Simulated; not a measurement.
# Y on the In site in In₂O₃: how the atoms around it move

Y on the In site in In₂O₃, a crystal with space group R3̄c: neutral, in a supercell of 80 atoms. The atoms were relaxed with r²SCAN.

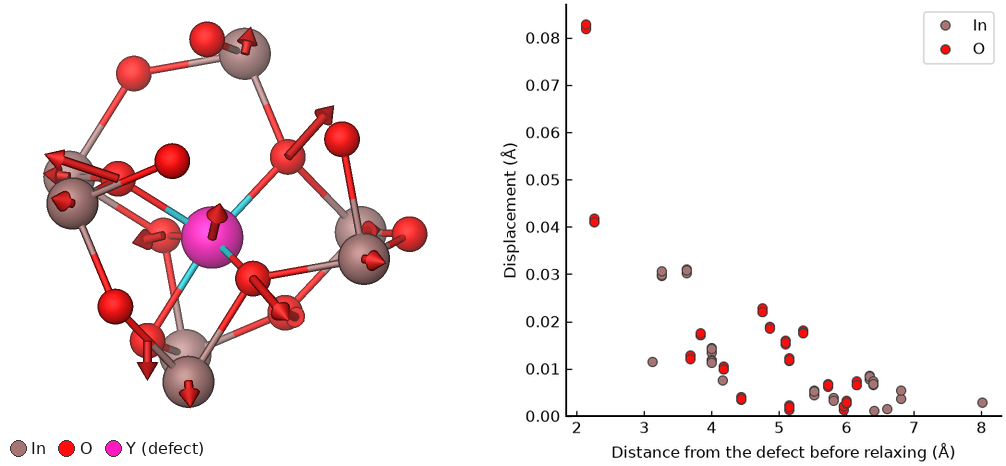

Left: the surroundings of the defect before relaxing, with arrows 18 times as long as the displacements. Right: how far each other atom moves.

The nearest neighbours of the Y atom are six O. Their distance from it grows from 2.19 to 2.26 Å on average. The largest displacement of another atom is 0.08 Å; beyond 5.5 Å, half the shortest distance between a defect and its periodic image, no atom moves by more than 0.01 Å.

Cost of the run (relaxation of atoms, r2SCAN, YIn31O48, 80 atoms, k-mesh 1×1×1, cutoff 500 eV): 4.6 min of wall time on 4 threads of Arm Neoverse V1, shared host.
